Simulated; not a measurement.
# NaAg₂: crystal structure

NaAg₂, cubic, space group Fd3̄m (No. 227), with a = 8.024 Å. Cell and atoms were relaxed with PBE.

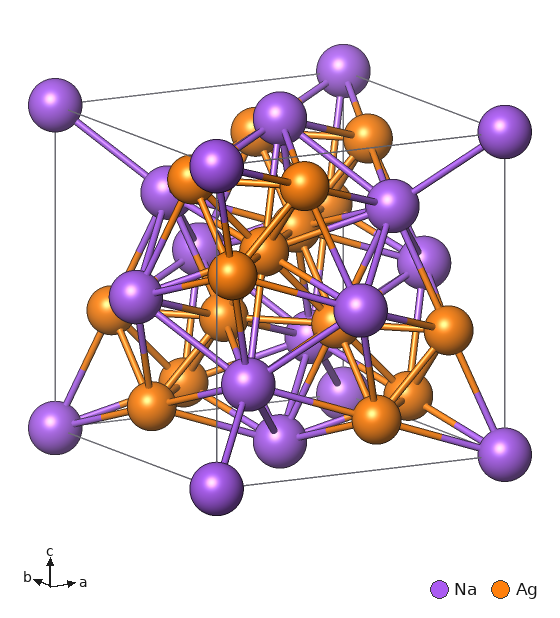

The frame is the conventional cell.

Each Na has twelve Ag and four Na neighbours, twelve at 3.33 Å and four at 3.47 Å. Each Ag has six Ag and six Na neighbours, six at 2.84 Å and six at 3.33 Å, at the corners of a distorted icosahedron.

With 8 formula units in a cell of 516.5 Å³ the density is 6.14 g/cm³. The run says nothing on whether this crystal structure is the stable one.

Cost of the run (cell relaxation, PBE, NaAg2, 6 atoms, k-mesh 9×9×9, cutoff 420 eV): 18 s of wall time on 1 thread of Intel Xeon Platinum 8488C (Sapphire Rapids), shared host.
